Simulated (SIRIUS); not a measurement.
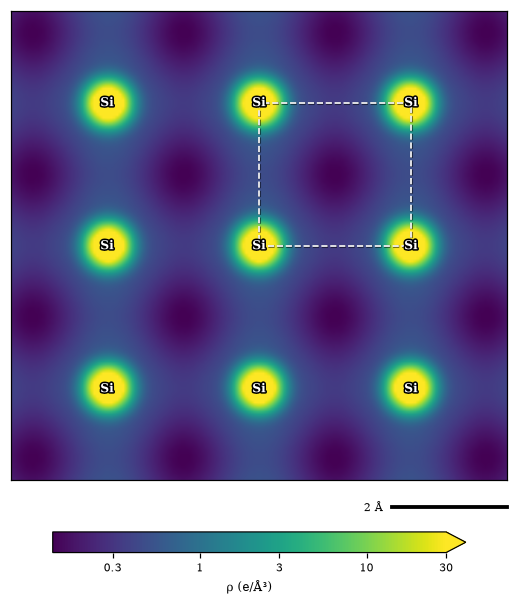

*Si. Total electron density on the (010) plane of the conventional cell.*

Space group P6/mmm; a structure from a database of computed crystals, not necessarily the ambient phase.

These are results of Kohn-Sham DFT of a periodic cell, PBE, all-electron FP-LAPW (SIRIUS 7.12.0), not measurements.

```xyz
1
Lattice="2.6205 0.0000 0.0000 -1.3103 2.2695 0.0000 0.0000 0.0000 2.4664" Properties=species:S:1:pos:R:3 pbc="T T T"
Si    0.0000    0.0000    0.0000
```

**What does the map show?**

- Atoms in the plane: Si.
- Si–Si (2.47 Å): ρ at the midpoint is about 0.46 e/Å³.
- Between the atoms the lowest density in this plane is 0.13 e/Å³.

The PBE single point behind this needed 14 s of wall time on one thread of Arm Neoverse V1. The host was shared, so the time is rough.
